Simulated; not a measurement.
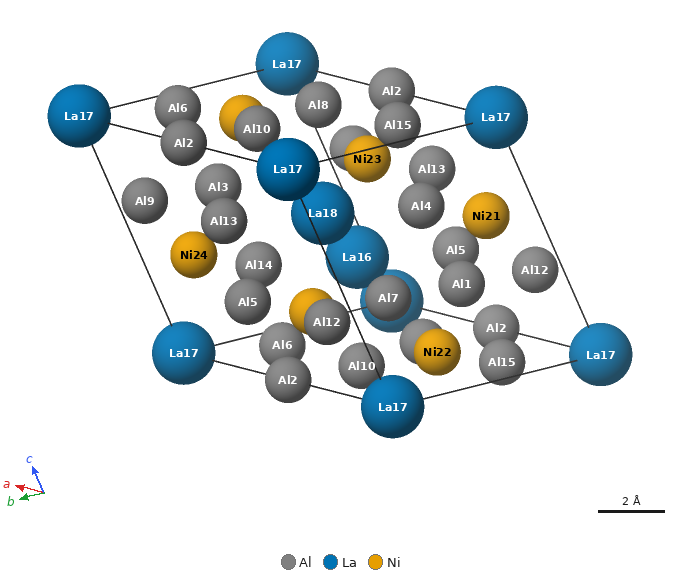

*The input geometry (spheres-only view of the cell of the calculation, seen at an oblique angle; atoms are numbered from 1 in the order of the input). An atom can appear more than once, as a periodic image.*

## Single-point calculation of LaAl$_{5}$Ni$_{2}$

- system: LaAl$_{5}$Ni$_{2}$ (Immm, 24 atoms in the cell)
- method: DFT, PBE, plane waves, PAW, no spin polarisation

The structure derives from a Materials Project entry. Figures and captions count atoms from 1; the log counts them from 0 in places.

Output:
```
Engine: dft, aarch64-unknown-linux-gnu
Pseudopotentials: kind: paw
Pseudopotential: Al, paw, valence charge 3, recommended cutoff 420 eV (normal), Al.paw
Pseudopotential: La, paw, valence charge 11, recommended cutoff 420 eV (normal), La.paw
Pseudopotential: Ni, paw, valence charge 18, recommended cutoff 420 eV (normal), Ni.paw
Functional definition: PBE
  parameter kappa = 0.804
  parameter beta = 0.06672455060314922
  exchange = pbe_x(kappa = kappa, mu = beta*pi^2/3)
  correlation = pbe_c(beta = beta)
Crystal: 24 atoms, lattice volume = 414.374 Å³
Basis set: ecut = 420 eV, 8039 PW (Γ), exchange–correlation on 108×144×144 points (8 copies of the dense FFT grid, shifted against one another)
Bands: 117, of which v1, the nominal top of the filled ones, is band 93 counted from 1 (92 counted from 0)
Symmetry: 24 space group operations
Space group: Immm (ITA 71), of the structure as read, at distance tolerance 7.5e-5 Å
k-points: 18 of 64
Non-local potential: Al, projectors of the file, l = 0: 2, l = 1: 2, l = 2: 1
Non-local potential: La, projectors of the file, l = 0: 3, l = 1: 2, l = 2: 2, l = 3: 3
Non-local potential: Ni, projectors of the file, l = 0: 3, l = 1: 2, l = 2: 3, l = 3: 1
PAW form: soft (Blöchl's): semilocal exchange-correlation on the pseudo side does not see the compensation charge
PAW one-centre angular grid: Al, 110 points (default); XC on 64 Gauss nodes
PAW one-centre angular grid: La, 590 points (default); XC on 64 Gauss nodes
PAW one-centre angular grid: Ni, 590 points (default); XC on 64 Gauss nodes
Initial density: superposition of atomic densities (neutral atoms: chi_scale 0, normalization atom), corrected by the library's trained network
Initial wavefunctions: pseudopotential atomic-orbital guess
Functional: x = pbe(κ = 0.804, μ = 0.2195149727645171), c = pbe(β = 0.06672455060314922)
SCF iter   1: F=—  HF=-61865.702104 eV  |F-HF|=—  |Δ(HF+E_count)|=         —  Δρ=4.60e-3  dr2=1.09e-1  ethr=1.77e-3  ⟨swp⟩=7.4  Hψ=9297  notcnv=0  defer=2
preconditioner: auto → Kerker (q_TF=auto, 2.387 Å⁻¹)  [metal: Δε(μ)=0.052 eV  Ē_g=6.616 eV  σ=0.050 eV  W_gap=0.44  n_scr=96 (ndim 8)  ℏωp=21.0 eV  f_vac=0.000  D(μ)=9.08/eV (n_scr^D=54)]
SCF iter   2: F=—  HF=-61865.693644 eV  |F-HF|=—  |Δ(HF+E_count)|=   8.46e-3  Δρ=1.75e-3  dr2=2.63e-2  ethr=5.83e-5  ⟨swp⟩=2.2  Hψ=4183  notcnv=0  defer=283
SCF iter   3: F=—  HF=-61865.689503 eV  |F-HF|=—  |Δ(HF+E_count)|=   4.14e-3  Δρ=1.09e-3  dr2=8.88e-3  ethr=1.41e-5  ⟨swp⟩=2.0  Hψ=2645  notcnv=0  defer=283
SCF iter   4: F=—  HF=-61865.688095 eV  |F-HF|=—  |Δ(HF+E_count)|=   1.41e-3  Δρ=1.95e-4  dr2=1.82e-4  ethr=4.78e-6  ⟨swp⟩=2.2  Hψ=2957  notcnv=0  defer=283
SCF iter   5: F=—  HF=-61865.688061 eV  |F-HF|=—  |Δ(HF+E_count)|=   3.40e-5  Δρ=8.04e-5  dr2=2.96e-5  ethr=9.76e-8  ⟨swp⟩=2.0  Hψ=3436  notcnv=0  defer=283
SCF iter   6: F=—  HF=-61865.688018 eV  |F-HF|=—  |Δ(HF+E_count)|=   4.30e-5  Δρ=1.31e-5  dr2=4.65e-7  ethr=1.59e-8  ⟨swp⟩=2.4  Hψ=2762  notcnv=0  defer=283
SCF iter   7: F=—  HF=-61865.688116 eV  |F-HF|=—  |Δ(HF+E_count)|=   9.74e-5  Δρ=6.31e-6  dr2=1.19e-7  ethr=2.50e-10  ⟨swp⟩=2.0  Hψ=3495  notcnv=0  defer=277
SCF iter   8: F=—  HF=-61865.688116 eV  |F-HF|=—  |Δ(HF+E_count)|=   9.49e-9  Δρ=4.93e-7  dr2=8.20e-10  ethr=6.38e-11  ⟨swp⟩=2.0  Hψ=2548  notcnv=0  defer=277
SCF iter   9: F=—  HF=-61865.688116 eV  |F-HF|=—  |Δ(HF+E_count)|=  1.67e-10  Δρ=3.35e-7  dr2=2.98e-10  ethr=1.00e-12  ⟨swp⟩=2.2  Hψ=3430  notcnv=0  defer=277
SCF iter  10: F=-61865.688116 eV  HF=-61865.688116 eV  |F-HF|=0.00e0  |Δ(HF+E_count)|=  2.91e-11  Δρ=4.22e-8  dr2=7.56e-12  ethr=1.00e-12  ⟨swp⟩=11.9  Hψ=13686  notcnv=0
SCF 1 converged in 10 iterations: F = -61865.688116 eV  dr2 = 7.56e-12
  greatest PAW one-centre occupation: 1.000 electrons in one spin orbital (limit 2), on the Ni atom at site 23 (counted from 0), in its partial waves of l = 1
```

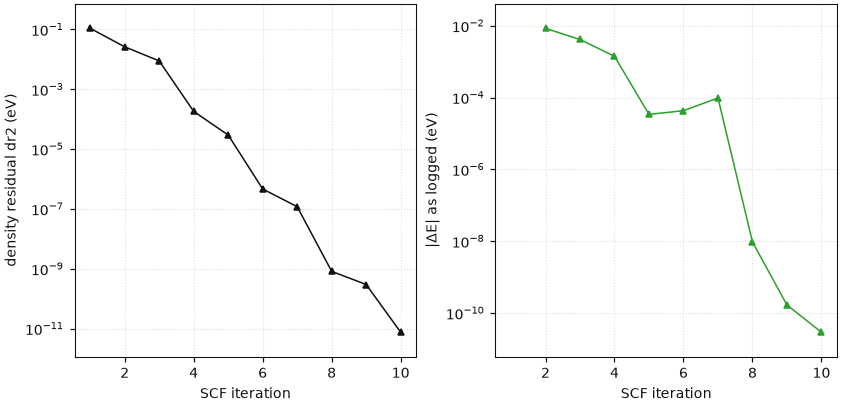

*Convergence of the self-consistent field: density residual dr2 and size of the energy change against the SCF iteration.*

The residual falls at every step.

```
SCF converged after 10 iterations
Free energy (F): -61865.688116 eV
Harris-Foulkes:  -61865.688116 eV  (|F-HF|=0.00e0)
Internal energy: -61865.677023 eV  (E = F + TS)
E sigma→0 (E₀):  -61865.682569 eV
Entropy (-TS):   -0.011093 eV (-0.462 meV/atom)
Fermi energy:    10.291151 eV
--- Per-component energies (eV) ---
  E_band       = -2458.727479
  E_kinetic    = 2632.610114
  E_local      = -33385.513250  (includes V_loc(G=0)·N_el)
  E_nonlocal   = 4247.903574
  E_hartree    = 14497.918523
  E_xc         = -1530.054359
  E_vxc        = -1542.672216  (∫ρ·V_xc dr)
  E_paw        = -33043.182303  (= ΣΔE_a)
  E_vpaw       = -3406.895917  (= ΣTr[D̂ρ^β])
  E_aug_tail   = 0.002997  (compensation charges beyond the density's cutoff)
  E_ewald      = -15285.362319
  E_smearing   = -0.011093  (= −TS)
  E_closure    = 0.000000  (closes the sum)
  Σ components = -61865.688116   (vs F -61865.688116, Δ=0.00e0)
--- Forces (eV/Å), atoms counted from 1 ---
  atom   1  Al    -0.00000000    -0.00000000    -0.00000000
  atom   2  Al     0.00000000     0.00000000     0.00000000
  atom   3  Al     0.00000000     0.00000000     0.00000000
  atom   4  Al     0.00000000    -0.02399946    -0.01888786
  atom   5  Al     0.00000000    -0.02399946    -0.01888786
  atom   6  Al     0.00000000    -0.02399946    -0.01888786
  atom   7  Al    -0.00000000    -0.02399946     0.01888786
  atom   8  Al    -0.00000000    -0.02399946     0.01888786
  atom   9  Al    -0.00000000    -0.02399946     0.01888786
  atom  10  Al     0.00000000     0.02399946    -0.01888786
  atom  11  Al     0.00000000     0.02399946    -0.01888786
  atom  12  Al     0.00000000     0.02399946    -0.01888786
  atom  13  Al    -0.00000000     0.02399946     0.01888786
  atom  14  Al     0.00000000     0.02399946     0.01888786
  atom  15  Al    -0.00000000     0.02399946     0.01888786
  atom  16  La     0.00000000    -0.00000000    -0.00000000
  atom  17  La     0.00000000     0.00000000     0.00000000
  atom  18  La     0.00000000    -0.00000000     0.00000000
  atom  19  Ni     0.00000000    -0.00000000     0.01418969
  atom  20  Ni     0.00000000    -0.00000000     0.01418969
  atom  21  Ni    -0.00000000    -0.00000000     0.01418969
  atom  22  Ni     0.00000000     0.00000000    -0.01418969
  atom  23  Ni     0.00000000     0.00000000    -0.01418969
  atom  24  Ni    -0.00000000     0.00000000    -0.01418969
  max |Σ_I F_I| component: 3.24e-17 eV/Å
--- Stress (GPa, compression-positive) ---
       -0.073657       0.000000       0.000000
        0.000000      -0.215093      -0.000000
       -0.000000       0.000000       0.270102
  P = ⅓ Tr σ = -0.0062 GPa (-0.062 kbar)
--- Band table (eV; the first three rows and the last of 18) ---
  k-point 0: bands = ["-93.0110", "-93.0110", "-93.0110", "-93.0110", "-93.0110", "-93.0110", "-53.4621", "-53.4621", "-53.4621", "-53.4619", "-53.4619", "-53.4619", "-53.4162", "-53.4162", "-53.4162", "-53.4160", "-53.4160", "-53.4160", "-53.3542", "-53.3542", "-53.3541", "-53.3541", "-53.3540", "-53.3540", "-22.1986", "-22.1769", "-22.1769", "-6.0985", "-6.0545", "-6.0545", "-6.0322", "-6.0322", "-5.9633", "-5.9341", "-5.9341", "-5.6916", "0.5770", "2.7661", "2.7661", "2.9515", "2.9515", "4.2885", "4.4447", "4.5087", "4.5087", "4.5638", "4.5638", "5.1124", "5.8899", "6.7331", "6.7331", "7.0312", "7.0312", "7.2192", "7.3030", "7.3030", "7.4300", "7.4858", "7.4858", "7.5541", "7.5541", "7.5847", "7.5847", "7.6366", "7.6366", "7.6561", "7.7625", "8.0939", "8.1133", "8.1261", "8.1298", "8.1298", "8.1455", "8.1562", "8.1562", "8.2140", "8.2140", "8.2579", "8.5884", "8.5884", "8.7932", "8.9665", "9.1345", "9.1391", "9.1391", "9.1923", "9.1923", "9.4552", "9.7496", "9.7496", "9.8057", "9.8057", "10.1892", "10.1892", "10.7646", "11.0910", "11.0910", "11.1757", "11.2446", "11.3052", "11.3052", "11.5844", "12.0624", "12.0624", "12.2484", "12.2484", "12.2931", "12.3392", "12.4124", "12.4428", "12.4428", "12.4835", "12.4835", "12.4875", "12.4913", "12.5629", "12.5629"]
  k-point 1: bands = ["-93.0110", "-93.0110", "-93.0110", "-93.0110", "-93.0110", "-93.0110", "-53.4621", "-53.4621", "-53.4620", "-53.4620", "-53.4619", "-53.4619", "-53.4162", "-53.4162", "-53.4162", "-53.4160", "-53.4160", "-53.4160", "-53.3542", "-53.3542", "-53.3541", "-53.3541", "-53.3541", "-53.3540", "-22.1967", "-22.1841", "-22.1717", "-6.1107", "-6.0958", "-6.0724", "-6.0392", "-5.9640", "-5.9527", "-5.9221", "-5.9158", "-5.7237", "0.7483", "1.9474", "2.8776", "3.0401", "3.6333", "3.9186", "4.0456", "4.2751", "4.3590", "4.8909", "5.4391", "5.7504", "6.0681", "6.2827", "6.5589", "6.6623", "6.9674", "7.1984", "7.2060", "7.3062", "7.3734", "7.3816", "7.3960", "7.4075", "7.5267", "7.5868", "7.5890", "7.7068", "7.7178", "7.7856", "7.8535", "7.9576", "7.9920", "8.0597", "8.0800", "8.1183", "8.1970", "8.2349", "8.2647", "8.2682", "8.2716", "8.3368", "8.4228", "8.4989", "8.6949", "8.8269", "9.0058", "9.0129", "9.0396", "9.1553", "9.2846", "9.3857", "9.4742", "9.7577", "9.8968", "10.1358", "10.1769", "10.5277", "10.6948", "10.9041", "11.1449", "11.3338", "11.4284", "11.5170", "11.7651", "11.8826", "12.0531", "12.0729", "12.2313", "12.2754", "12.2813", "12.3373", "12.3375", "12.3631", "12.3833", "12.4450", "12.4643", "12.4733", "12.4764", "12.5198", "12.5232"]
  k-point 2: bands = ["-93.0110", "-93.0110", "-93.0110", "-93.0110", "-93.0110", "-93.0110", "-53.4621", "-53.4621", "-53.4620", "-53.4620", "-53.4619", "-53.4619", "-53.4162", "-53.4162", "-53.4162", "-53.4160", "-53.4160", "-53.4160", "-53.3542", "-53.3542", "-53.3541", "-53.3541", "-53.3540", "-53.3540", "-22.1913", "-22.1913", "-22.1698", "-6.1392", "-6.0871", "-6.0871", "-6.0332", "-5.9623", "-5.9623", "-5.9080", "-5.8094", "-5.8094", "1.2299", "1.2299", "3.1021", "3.2077", "3.3791", "3.3791", "4.2767", "4.2767", "4.9843", "5.1452", "5.5576", "5.9579", "6.3199", "6.3199", "6.5270", "6.5270", "6.5565", "6.5565", "7.1621", "7.1621", "7.2877", "7.2877", "7.3392", "7.3582", "7.5085", "7.6395", "7.6395", "7.6917", "7.8490", "7.8490", "7.8832", "7.9559", "7.9559", "8.0098", "8.0098", "8.1316", "8.1316", "8.2848", "8.2848", "8.3157", "8.3390", "8.3859", "8.5246", "8.6125", "8.7399", "8.7497", "8.7497", "8.9612", "9.1036", "9.1036", "9.1545", "9.1545", "9.2920", "10.1183", "10.1183", "10.2802", "10.2814", "10.2814", "10.5746", "10.5746", "11.1397", "11.7963", "11.7963", "11.8358", "11.8358", "12.0169", "12.0260", "12.0260", "12.1456", "12.1456", "12.2373", "12.2969", "12.3024", "12.3687", "12.4240", "12.4240", "12.4337", "12.4337", "12.4983", "12.4994", "12.4994"]
  k-point 17: bands = ["-93.0110", "-93.0110", "-93.0110", "-93.0110", "-93.0110", "-93.0110", "-53.4620", "-53.4620", "-53.4620", "-53.4620", "-53.4620", "-53.4620", "-53.4162", "-53.4162", "-53.4162", "-53.4160", "-53.4160", "-53.4160", "-53.3542", "-53.3542", "-53.3541", "-53.3541", "-53.3541", "-53.3541", "-22.1913", "-22.1913", "-22.1697", "-6.1382", "-6.0945", "-6.0945", "-6.0372", "-5.9603", "-5.9603", "-5.9079", "-5.8092", "-5.8092", "1.5991", "1.5991", "2.5225", "2.5225", "3.1222", "3.5911", "4.4171", "4.4677", "5.1473", "5.1473", "5.3826", "5.3826", "5.9992", "6.4804", "6.4804", "6.8899", "7.0028", "7.0028", "7.2423", "7.3129", "7.4539", "7.4539", "7.4976", "7.4976", "7.5971", "7.7639", "7.7639", "7.8203", "7.8203", "7.8432", "7.8502", "7.8502", "7.9806", "7.9830", "7.9830", "8.1282", "8.1921", "8.2312", "8.3087", "8.3087", "8.3743", "8.3810", "8.3810", "8.4532", "8.6048", "8.6048", "8.6804", "8.6804", "8.7546", "8.8109", "9.1791", "9.6674", "9.6674", "9.7922", "9.7922", "10.2911", "10.2911", "10.4581", "10.4581", "11.1420", "11.1947", "11.2553", "11.2553", "11.8004", "11.8004", "11.9440", "11.9726", "12.0067", "12.0067", "12.0482", "12.0734", "12.2719", "12.2719", "12.3700", "12.4142", "12.4142", "12.4155", "12.4155", "12.5606", "12.5606", "12.5617"]
```

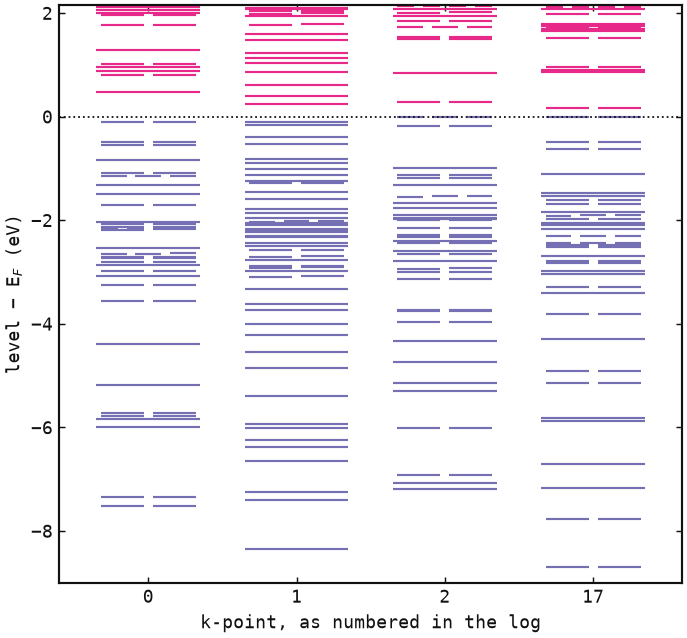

*Kohn–Sham levels near the Fermi level (dotted) at the few k-points that the log prints; levels within 0.02 eV of each other stand side by side.*

The system is metallic on the full mesh.

This output came from the following input.

The input:
```yaml
crystal:
  lattice:
    - [0.0, 7.0595495766, 0.0]
    - [-6.044502284, 3.5297747883, -4.8554004695]
    - [-6.044502284, 3.5297747883, 4.8554004695]
  atoms:
    - { symbol: Al, position: [0.1666666667, 0.3333333333, 0.3333333333] }
    - { symbol: Al, position: [0.5, 1.0, 0.0] }
    - { symbol: Al, position: [0.8333333333, 0.6666666667, 0.6666666667] }
    - { symbol: Al, position: [0.1896159064, 0.3403534274, 0.6596465726] }
    - { symbol: Al, position: [0.5229492397, 0.0070200941, 0.3263132392] }
    - { symbol: Al, position: [0.8562825731, 0.6736867608, 0.9929799059] }
    - { symbol: Al, position: [0.1896159064, 0.6596465726, 0.3403534274] }
    - { symbol: Al, position: [0.5229492397, 0.3263132392, 0.0070200941] }
    - { symbol: Al, position: [0.8562825731, 0.9929799059, 0.6736867608] }
    - { symbol: Al, position: [0.4770507603, 0.6736867608, 0.9929799059] }
    - { symbol: Al, position: [0.8103840936, 0.3403534274, 0.6596465726] }
    - { symbol: Al, position: [0.1437174269, 0.0070200941, 0.3263132392] }
    - { symbol: Al, position: [0.4770507603, 0.9929799059, 0.6736867608] }
    - { symbol: Al, position: [0.8103840936, 0.6596465726, 0.3403534274] }
    - { symbol: Al, position: [0.1437174269, 0.3263132392, 0.0070200941] }
    - { symbol: La, position: [0.6666666667, 0.3333333333, 0.3333333333] }
    - { symbol: La, position: [0.0, 0.0, 0.0] }
    - { symbol: La, position: [0.3333333333, 0.6666666667, 0.6666666667] }
    - { symbol: Ni, position: [0.5, 0.7640251517, 0.2359748483] }
    - { symbol: Ni, position: [0.8333333333, 0.4306918183, 0.902641515] }
    - { symbol: Ni, position: [0.1666666667, 0.097358485, 0.5693081817] }
    - { symbol: Ni, position: [0.1666666667, 0.5693081817, 0.097358485] }
    - { symbol: Ni, position: [0.5, 0.2359748483, 0.7640251517] }
    - { symbol: Ni, position: [0.8333333333, 0.902641515, 0.4306918183] }
basis:
  xc_grid: 2
kpoints:
  mp_grid: { grid: [4, 4, 4], shift: [0.0, 0.0, 0.0] }
hamiltonian:
  xc: pbe
scf:
  occupations: { method: gaussian, width: 0.05 }
  convergence: { dr2_threshold: 1.0e-11 }
output:
  forces: true
  eigenvalues: true
  stress: true
accuracy: high
```

Launched with:
```bash
dft run input.yaml --threads 8 --pin off --max-ram 14336MiB --backend cpu --events-out ev --progress --plain --runs-dir out
```

Results in brief:

| quantity | value |
| --- | --- |
| outcome | converged |
| space group (tolerance 0.01 Å) | Immm (71) |
| electrons treated | 186 |
| free energy | −61865.6881 eV |
| Fermi energy | 10.291 eV |
| gap on the k-point mesh | none (metallic) |
| pressure | −0.01 GPa |
| largest force (length of the vector) | 0.031 eV/Å |
| hardware | 8 threads of Arm Neoverse V1, 24 GiB of memory available, shared host |
| wall time | 11 s (CPU time 86 s) |
| peak memory | 2.6 GiB |

Remarks:

Settings chosen away from the usual ones: accuracy set to high; scf.convergence.dr2_threshold set to 1e-11; basis.ecutwfc removed. The run has no spin polarisation, so a magnetic state may lie lower.
